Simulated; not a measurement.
# How WS2 (Tungstenite) absorbs and reflects light

What colour and refractive index does WS2 (Tungstenite) have at this level of theory? The cell comes from an older database entry, whose edges can differ from later determinations, mostly by under a per cent.

Method: DFT, PBE, plane-wave PAW, default files, scalar-relativistic, independent-particle optical response without local fields.

The database entry behind the starting cell differs from later determinations by our own check (an axis about 1.4 % long against later determinations), so it need not match the best structure at ambient conditions.

### Step 1. Set-up

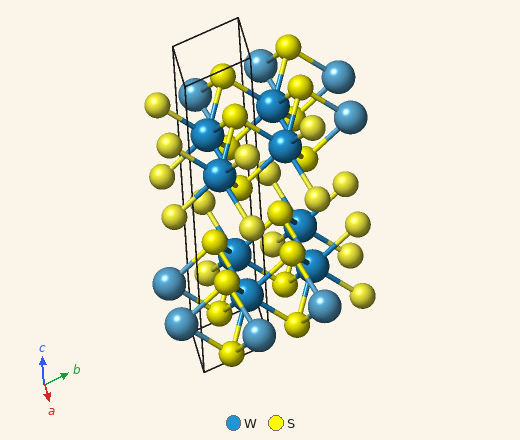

The starting structure, seen from a free direction (tungsten blue, sulfur yellow). 2×2×1 cells are drawn. Some periodic images of atoms are drawn too.

### Step 2. Ground state and bands

The self-consistent density comes first; it also tells whether there is a gap, which decides the occupations and the need for a Drude term.

This step: DFT, PBE, plane-wave PAW, default files, scalar-relativistic, ground state.

Input file input.yaml:

```yaml
crystal:
  lattice:
    - [3.18, 0.0, 0.0]
    - [-1.59, 2.753960784, 0.0]
    - [0.0, 0.0, 12.5]
  atoms:
    - { symbol: W, position: [0.6666666667, 0.3333333333, 0.75] }
    - { symbol: W, position: [0.3333333333, 0.6666666667, 0.25] }
    - { symbol: S, position: [0.6666666667, 0.3333333333, 0.375] }
    - { symbol: S, position: [0.3333333333, 0.6666666667, 0.875] }
    - { symbol: S, position: [0.6666666667, 0.3333333333, 0.125] }
    - { symbol: S, position: [0.3333333333, 0.6666666667, 0.625] }
kpoints:
  mp_grid: { grid: [9, 9, 2] }
  band_path:
    path:
      - [[0.0, 0.0, 0.0], [0.5, 0.0, 0.0], [0.33333333, 0.33333333, 0.0], [0.0, 0.0, 0.0], [0.0, 0.0, 0.5], [0.5, 0.0, 0.5], [0.33333333, 0.33333333, 0.5], [0.0, 0.0, 0.5]]
      - [[0.5, 0.0, 0.5], [0.5, 0.0, 0.0]]
      - [[0.33333333, 0.33333333, 0.0], [0.33333333, 0.33333333, 0.5]]
    npoints: 5
scf:
  occupations: { method: fermi_dirac, width: 0.05 }
  n_extra_bands: 10
hamiltonian:
  xc: pbe
  pseudopotentials: { kind: paw }
output:
  forces: true
  stress: true
  populations: true
  write_bands: true
```

Started as:

```sh
dft run input.yaml --threads 4 --pin off --max-ram 8192MiB --backend cpu --events-out ev --progress --plain --runs-dir out
```

Numbers of over 12 decimals in the logs are rounded to 6 here.

The program printed:

```text
scf.n_extra_bands = 10 over 26 filled bands (N_el = 52.0): the run solves 36 bands
Engine: dft, aarch64-unknown-linux-gnu
Pseudopotentials: kind: paw
Pseudopotential: W, paw, valence charge 14, recommended cutoff 420 eV (normal), W.paw
Pseudopotential: S, paw, valence charge 6, recommended cutoff 420 eV (normal), S.paw
Functional definition: PBE
  parameter kappa = 0.804
  parameter beta = 0.066725
  exchange = pbe_x(kappa = kappa, mu = beta*pi^2/3)
  correlation = pbe_c(beta = beta)
Crystal: 6 atoms, lattice volume = 109.470 Å³
Basis set: ecut = 420 eV, 2129 PW (Γ), exchange–correlation on 48×48×180 points (8 copies of the dense FFT grid, shifted against one another)
Bands: 36, of which v1, the nominal top of the filled ones, is band 26 counted from 1 (25 counted from 0)
Symmetry: 24 space group operations
Space group: P63/mmc (ITA 194), of the structure as read, at distance tolerance 4.8e-5 Å
k-points: 24 of 162
Non-local potential: W, projectors of the file, l = 0: 3, l = 1: 2, l = 2: 2, l = 3: 1
Non-local potential: S, projectors of the file, l = 0: 2, l = 1: 2, l = 2: 2
PAW form: soft (Blöchl's): semilocal exchange-correlation on the pseudo side does not see the compensation charge
PAW one-centre angular grid: W, 590 points (default); XC on 64 Gauss nodes
PAW one-centre angular grid: S, 110 points (default); XC on 64 Gauss nodes
Initial density: superposition of atomic densities (neutral atoms: chi_scale 0, normalization atom), corrected by the library's trained network
Initial wavefunctions: pseudopotential atomic-orbital guess
Functional: x = pbe(κ = 0.804, μ = 0.219515), c = pbe(β = 0.066725)
SCF iter   1: F=—  HF=-24382.790427 eV  |F-HF|=—  |Δ(HF+E_count)|=         —  Δρ=5.06e-3  dr2=1.48e-2  ethr=1.77e-3  ⟨swp⟩=6.6  Hψ=4095  notcnv=0  defer=2
preconditioner: auto → Resta (q_TF=auto, 2.410 Å⁻¹)  ε∞=6.1  [insulator: Δε(μ)=1.137 eV  Ē_g=9.419 eV  σ=0.050 eV  W_gap=1.00  n_scr=26 (ndim 8)  ℏωp=21.3 eV  f_vac=0.025  D(μ)=0.00/eV (n_scr^D=0)  ε∞_Penn≈6.1]
SCF iter   2: F=—  HF=-24382.795052 eV  |F-HF|=—  |Δ(HF+E_count)|=   4.63e-3  Δρ=2.70e-3  dr2=2.02e-3  ethr=2.84e-5  ⟨swp⟩=2.2  Hψ=1373  notcnv=0  defer=23
SCF iter   3: F=—  HF=-24382.798856 eV  |F-HF|=—  |Δ(HF+E_count)|=   3.80e-3  Δρ=1.13e-3  dr2=4.08e-4  ethr=3.89e-6  ⟨swp⟩=2.3  Hψ=1172  notcnv=0  defer=23
SCF iter   4: F=—  HF=-24382.799705 eV  |F-HF|=—  |Δ(HF+E_count)|=   8.49e-4  Δρ=6.74e-5  dr2=8.58e-6  ethr=7.85e-7  ⟨swp⟩=2.0  Hψ=1195  notcnv=0  defer=23
SCF iter   5: F=—  HF=-24382.799723 eV  |F-HF|=—  |Δ(HF+E_count)|=   1.76e-5  Δρ=1.80e-5  dr2=4.98e-7  ethr=1.65e-8  ⟨swp⟩=2.0  Hψ=1155  notcnv=0  defer=23
SCF iter   6: F=-24382.799723 eV  HF=-24382.799723 eV  |F-HF|=2.51e-9  |Δ(HF+E_count)|=   6.65e-8  Δρ=6.31e-6  dr2=5.66e-8  ethr=1.92e-10  ⟨swp⟩=10.0  Hψ=3949  notcnv=0
SCF 1 converged in 6 iterations: F = -24382.799723 eV  dr2 = 5.66e-8
  greatest PAW one-centre occupation: 1.000 electrons in one spin orbital (limit 2), on the W atom at site 1 (counted from 0), in its partial waves of l = 0
NSCF: frozen V_eff on 48 k-points
SCF converged after 6 iterations
Free energy (F): -24382.799723 eV
Harris-Foulkes:  -24382.799723 eV  (|F-HF|=2.51e-9)
Internal energy: -24382.799722 eV  (E = F + TS)
E sigma→0 (E₀):  -24382.799723 eV
Entropy (-TS):   -0.000001 eV (-0.000 meV/atom)
Fermi energy:    11.766269 eV
--- Per-component energies (eV) ---
  E_band       = -396.017944
  E_kinetic    = 1332.611832
  E_local      = -3640.458381  (includes V_loc(G=0)·N_el)
  E_nonlocal   = 114.706415
  E_hartree    = 1448.740887
  E_xc         = -924.383290
  E_vxc        = -830.174494  (∫ρ·V_xc dr)
  E_paw        = -19526.253950  (= ΣΔE_a)
  E_vpaw       = -270.180121  (= ΣTr[D̂ρ^β])
  E_aug_tail   = -0.000119  (compensation charges beyond the density's cutoff)
  E_ewald      = -3187.763116
  E_smearing   = -0.000001  (= −TS)
  E_closure    = 0.000000  (closes the sum)
  Σ components = -24382.799723   (vs F -24382.799723, Δ=0.00e0)
--- Forces (eV/Å), atoms counted from 1 ---
  atom   1  W      0.00000000    -0.00000000     0.00000000
  atom   2  W      0.00000000     0.00000000    -0.00000000
  atom   3  S      0.00000000    -0.00000000     0.12991485
  atom   4  S     -0.00000000     0.00000000     0.12991485
  atom   5  S      0.00000000    -0.00000000    -0.12991485
  atom   6  S     -0.00000000     0.00000000    -0.12991485
  max |Σ_I F_I| component: 1.39e-17 eV/Å
--- Stress (GPa, compression-positive) ---
        1.661708       0.000000       0.000000
        0.000000       1.661708       0.000000
        0.000000       0.000000       3.512371
  P = ⅓ Tr σ = 2.2786 GPa (22.786 kbar)
--- Band table (eV; the first three rows and the last of 24) ---
  k-point 0: bands = [... 22 lower, 8.9991, 9.6947, 10.1736, 11.2655, 13.5107, 13.5107, 13.5185, 13.5185, ... 6 higher]
  k-point 1: bands = [... 22 lower, 8.9779, 8.9779, 10.9617, 10.9617, 13.5075, 13.5075, 13.5075, 13.5075, ... 6 higher]
  k-point 2: bands = [... 22 lower, 9.0282, 9.8848, 10.1679, 10.8854, 13.2100, 13.3672, 13.4214, 13.4835, ... 6 higher]
  k-point 23: bands = [... 22 lower, 8.2313, 8.2313, 10.6059, 10.6059, 12.4365, 12.4365, 13.9181, 13.9181, ... 6 higher]
--- Löwdin populations: 6 sites ---
  site symbol       q [e]
     0      W     13.5341
     1      W     13.5341
     2      S      6.1152
     3      S      6.1152
     4      S      6.1152
     5      S      6.1152
  spilling = 0.009056 (of n_electrons = 52.000000)
```

The job ended after 2.8 s (4 threads of Arm Neoverse V1, shared host; peak memory 0.45 GiB; 10 s of CPU time).

Read-outs, printed or worked out from the files:

| Quantity | Value |
| --- | --- |
| free energy | -24382.7997 eV |
| Fermi energy | 11.77 eV |
| gap by band count | 1.143 eV |
| electrons | 52 |
| symmetry operations | 24 |
| pressure | 2.279 GPa |
| volume | 109.5 Å³ |
| gap on the path | 1.120 eV |
| least direct gap on the path | 1.739 eV |

There is a gap, 1.12 eV on the path, so no carriers' term is needed. The cell is left with a pressure of 2.3 GPa and forces up to 0.13 eV/Å, as it stands unrelaxed at this level.

The electronic bands at the labelled points (eV, zero at the Fermi level; v1 is the highest filled band, c1 the lowest empty one):

| point | v4 | v3 | v2 | v1 | c1 | c2 | c3 | c4 |
| --- | --- | --- | --- | --- | --- | --- | --- | --- |
| Γ | -2.77 | -2.07 | -1.59 | -0.50 | 1.74 | 1.74 | 1.75 | 1.75 |
| M | -2.52 | -2.36 | -2.17 | -2.01 | 1.70 | 1.74 | 2.06 | 2.27 |
| K | -3.41 | -3.41 | -1.24 | -1.07 | 0.67 | 0.67 | 1.69 | 2.76 |
| Γ | -2.77 | -2.07 | -1.59 | -0.50 | 1.74 | 1.74 | 1.75 | 1.75 |
| A | -2.79 | -2.79 | -0.81 | -0.81 | 1.74 | 1.74 | 1.74 | 1.74 |
| L | -2.44 | -2.44 | -2.08 | -2.08 | 1.72 | 1.72 | 2.18 | 2.18 |
| H | -3.54 | -3.54 | -1.16 | -1.16 | 0.67 | 0.67 | 2.15 | 2.15 |
| A | -2.79 | -2.79 | -0.81 | -0.81 | 1.74 | 1.74 | 1.74 | 1.74 |
| jump to L | -2.44 | -2.44 | -2.08 | -2.08 | 1.72 | 1.72 | 2.18 | 2.18 |
| M | -2.52 | -2.36 | -2.17 | -2.01 | 1.70 | 1.74 | 2.06 | 2.27 |
| jump to K | -3.41 | -3.41 | -1.24 | -1.07 | 0.67 | 0.67 | 1.69 | 2.76 |
| H | -3.54 | -3.54 | -1.16 | -1.16 | 0.67 | 0.67 | 2.15 | 2.15 |

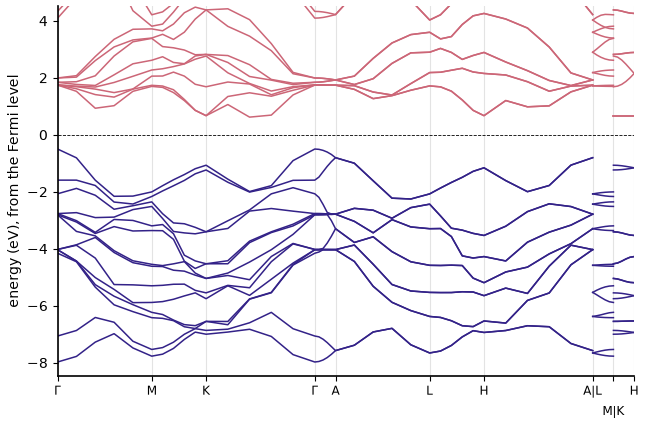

Electronic bands along the path; lines of filled and empty bands in two colours.

### Step 3. Spectrum

The spectrum is a sum over vertical transitions between filled and empty bands at the fixed density, so many empty bands are needed.

This step: DFT, PBE, plane-wave PAW, default files, scalar-relativistic, independent-particle optical response without local fields.

input.yaml, the sections that differ from step 2:

```yaml
kpoints:
  mp_grid: { grid: [9, 9, 2] }
scf:
  occupations: { method: fixed }
output:
  optics:
    e_range: [0, 14]
    de: 0.05
    sigma: 0.1
    nscf_kmesh: { grid: [9, 9, 2] }
    bands: { spectra_wanted_up_to: 14 }
# crystal, hamiltonian: as in step 2
```

The program printed:

```text
[...]
Crystal: 6 atoms, lattice volume = 109.470 Å³
Basis set: ecut = 420 eV, 2129 PW (Γ)
Bands: 32, of which v1, the nominal top of the filled ones, is band 26 counted from 1 (25 counted from 0)
Symmetry: 24 space group operations
[...]
k-points: 24 of 162
[...]
SCF iter   1: F=—  HF=-24382.790500 eV  |F-HF|=—  |Δ(HF+E_count)|=         —  Δρ=5.09e-3  dr2=1.61e-2  ethr=1.77e-3  ⟨swp⟩=5.0  Hψ=3078  notcnv=0  defer=71
[...]
SCF iter   9: F=-24382.799755 eV  HF=-24382.799755 eV  |F-HF|=1.09e-11  |Δ(HF+E_count)|=  4.37e-11  Δρ=3.10e-8  dr2=1.21e-12  ethr=1.00e-12  ⟨swp⟩=8.8  Hψ=2876  notcnv=0
SCF 1 converged in 9 iterations: F = -24382.799755 eV  dr2 = 1.21e-12
[...]
NSCF: frozen V_eff on 24 k-points
[...]
output.optics: what the bands over the 66 summed would add to eps1, eps2 and the energy-loss function is held between a lower and an upper bound (7 Lanczos steps). eps1, eps2 and their loss function (loss_summed_bands) are given on every row as the summed bands alone make them. Along an axis, on a row where the two bounds hold the loss function to about 1 % of the greater of itself and 0.5 % of |1/eps|, its cell (loss_completed) is given, with the completed eps1 and eps2 that it is formed of (a cell that is left empty reads nan in the table and null in the record). The two bounds hold it so along every axis on all 281 rows up to 14.000 eV. [rest of the remark cut]
SCF converged after 9 iterations
Free energy (F): -24382.799755 eV
[...]
Internal energy: -24382.799755 eV  (E = F + TS)
E sigma→0 (E₀):  -24382.799755 eV
Fermi energy:    11.265513 eV
[...]
--- Band table (eV; the first three rows and the last of 24) ---
  k-point 0: bands = [... 22 lower, 8.9991, 9.6946, 10.1736, 11.2655, 13.5106, 13.5106, 13.5185, 13.5185, ... 2 higher]
  k-point 1: bands = [... 22 lower, 8.9779, 8.9779, 10.9617, 10.9617, 13.5075, 13.5075, 13.5075, 13.5075, ... 2 higher]
  k-point 2: bands = [... 22 lower, 9.0281, 9.8848, 10.1679, 10.8854, 13.2099, 13.3671, 13.4213, 13.4834, ... 2 higher]
  k-point 23: bands = [... 22 lower, 8.2313, 8.2313, 10.6059, 10.6059, 12.4365, 12.4365, 13.9181, 13.9181, ... 2 higher]
```

It took 57 s on 4 threads; peak memory 1.1 GiB.

Numbers from this step:

| Property | Result |
| --- | --- |
| electronic dielectric constant ε∞, mean over x, y and z (by symmetry where fewer were run) | 12.57 |
| absorption onset, first axis (α over 10⁴ cm⁻¹, or the direct gap if that lies higher) | 1.739 eV |
| main peak of Im epsilon, first axis | 2.733 eV |
| photocurrent from vertical transitions in a film 500 nm thick on a perfect mirror (two passes), AM1.5G, no front reflection, all carriers collected | 21.36 mA/cm² |
| least direct gap on the mesh | 1.739 eV |
| bands summed | 66 |
| spectra valid up to | 19.45 eV |
| program's estimate of the k-sum error in Im epsilon | 0.06 % |
| electrons in the f-sum | 42.39 |

The Im ε has structure finer than the step of the table below, so its rows give means over 1 eV, whole bins alone (the curve runs from 0 to 14 eV). Peaks (eV: height): E ∥ x or y 2.8: 23.4, 4.6: 16.6; E ∥ z 6.1: 21.1, 8.8: 12.6.

The Im ε by photon energy; means over each step:

| photon energy (eV) | E ∥ x or y | E ∥ z |
| --- | --- | --- |
| 1 | 0 | 0 |
| 2 | 5.49 | 0.0417 |
| 3 | 19.9 | 3.50 |
| 4 | 13.3 | 4.38 |
| 5 | 13.4 | 9.76 |
| 6 | 10.1 | 16.4 |
| 7 | 7.25 | 7.48 |
| 8 | 4.72 | 7.69 |
| 9 | 4.10 | 11.0 |
| 10 | 4.35 | 7.41 |
| 11 | 4.47 | 4.42 |
| 12 | 3.37 | 2.87 |
| 13 | 2.71 | 1.82 |

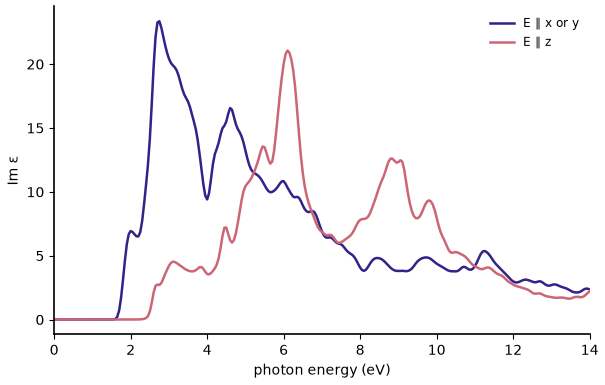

Im ε, plotted against photon energy.

Re ε against photon energy:

| photon energy (eV) | E ∥ x or y | E ∥ z |
| --- | --- | --- |
| 0 | 14.4 | 8.84 |
| 1 | 15.8 | 9.12 |
| 2 | 21.4 | 10.3 |
| 3 | 10.7 | 12.1 |
| 4 | 5.45 | 11.3 |
| 5 | -0.511 | 13.3 |
| 6 | -0.662 | 8.20 |
| 7 | -3.00 | -0.334 |
| 8 | -1.99 | 3.33 |
| 9 | -0.714 | -0.925 |
| 10 | -1.03 | -5.07 |
| 11 | -0.0287 | -3.68 |
| 12 | -1.98 | -3.24 |
| 13 | -1.56 | -2.13 |
| 14 | -1.61 | -0.966 |

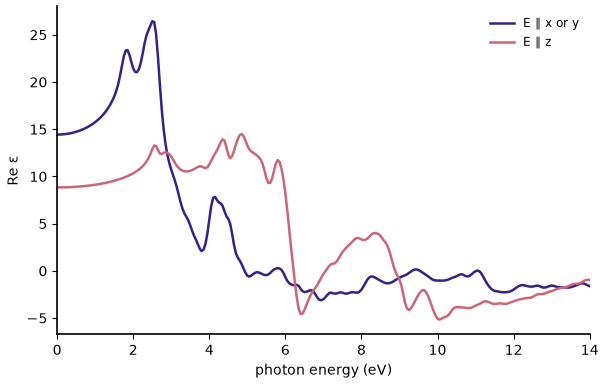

Re ε, plotted against photon energy.

[end of part 1 of 2]

[Logs are printed without paths, hosts, clocks, repeated set-up lines and the standing remarks that a program may print on its own settings, such as how far it seeks lower states.]

[Hosts, paths, dates, database ids (printed as entryN), source tags and the programs' standing remarks are cut or masked in the printed files.]
